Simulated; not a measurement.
In doubt: masses and optical values from hybrid runs of this build are listed as unsure (in some of the runs), which bears on the screening that GW takes from such a start.

System: CsSn2Br5 (I4/mcm).

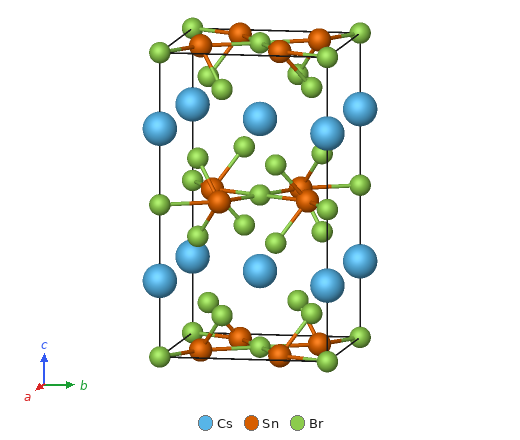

The structure (caesium blue, tin orange, bromine green). Some periodic images of atoms are drawn too.

```
Cs Sn Br
1.0
    -4.24150    4.24150    7.64000
     4.24150   -4.24150    7.64000
     4.24150    4.24150   -7.64000
Cs Sn Br
2 4 10
Direct
  0.75000 0.75000 0.00000
  0.25000 0.25000 0.00000
  0.81910 0.31910 0.13820
  0.31910 0.18090 0.50000
  0.18090 0.68090 0.86180
  0.68090 0.81910 0.50000
  0.50000 0.50000 0.00000
  0.00000 0.00000 0.00000
  0.78860 0.28860 0.82040
  0.28860 0.46820 0.50000
  0.46820 0.96820 0.17960
  0.96820 0.78860 0.50000
  0.71140 0.53180 0.50000
  0.21140 0.71140 0.17960
  0.03180 0.21140 0.50000
  0.53180 0.03180 0.82040
```

The cell and positions come from the Crystallography Open Database and are kept as given unless a step says otherwise. Spin-orbit coupling is left out unless a run names it. PAW set soft_2, made with PBE.

Gaps computed with an electronic-structure code without a self-energy: HSE06 3.10 eV and PBE0 3.78 eV.

What gap should G0W0 on HSE06 give (2×2×2 mesh, 1065 empty bands, screening to 90 eV, default PAW files)?

About 3.92 eV: on its mesh the run moves the gap from 3.17 eV by +0.82 eV, and the mesh misses the edges by 0.06 eV. Among the scalar-relativistic levels given, PBE0 is nearest (−0.14 eV). Bands and cutoff are finite, so the gap is not at the basis limit. The miss can reach some tenths of an eV and take either sign; the mesh is an error of its own. The many-body steps are scalar-relativistic: spin-orbit coupling is not in them.

Measured cost of the runs behind these results (CsSn2Br5, 16 atoms, cutoff 420 eV), all on 1 × NVIDIA H100 80GB HBM3 (shared by up to 6 runs) with 3 threads of AMD EPYC 7R13 (Zen 3), shared host:

| run | level | k-mesh | empty bands | screening cutoff | frequencies | wall time |
| --- | --- | --- | --- | --- | --- | --- |
| SCF and bands | HSE06 | 4×4×4 | – | – | – | 4.6 min |
| G0W0 | HSE06 | 2×2×2 | 1065 | 90 eV | contour deformation | 2.9 min |
| SCF and bands | PBE0 | 4×4×4 | – | – | – | 4.8 min |

[Paths, hosts, dates, memory and timing lines, banners, echoed tables and standing remarks are left out of the program output.]

[Logs are printed without paths, hosts, clocks, repeated set-up lines and the standing remarks that a program may print on its own settings, such as how far it seeks lower states.]

[Runs of the session that timed out or met a known fault of the program may be left out.]

[Cells called generated may have been cut or substituted from an entry of the Crystallography Open Database or the Materials Project.]

[Hosts, paths, dates, database ids (printed as entryN), source tags and the programs' standing remarks are cut or masked in the printed files.]
